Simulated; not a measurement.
# Atoms in TiMn₂

TiMn₂ in the hexagonal space group P6₃/mmc; a = 4.768 Å and c = 7.896 Å. This is the relaxed structure, by RPBE.

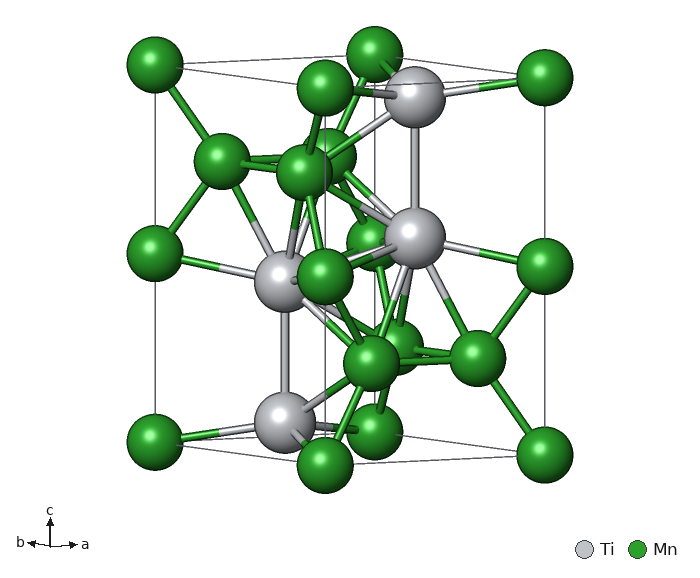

Thin lines mark the conventional cell.

Around each Ti lie twelve Mn and four Ti, twelve at 2.80–2.81 Å and four at 2.93–2.95 Å. Each Mn has six Mn and six Ti neighbours, 2.30–2.81 Å away, at the corners of a distorted icosahedron.

With 4 formula units in a cell of 155.5 Å³ the density is 6.74 g/cm³.

Cost of the run (cell relaxation, RPBE, spin-polarised, TiMn2, 12 atoms, k-mesh 9×9×4, cutoff 420 eV): 4 min of wall time on 8 threads of Intel Xeon at 2.70GHz, shared host.
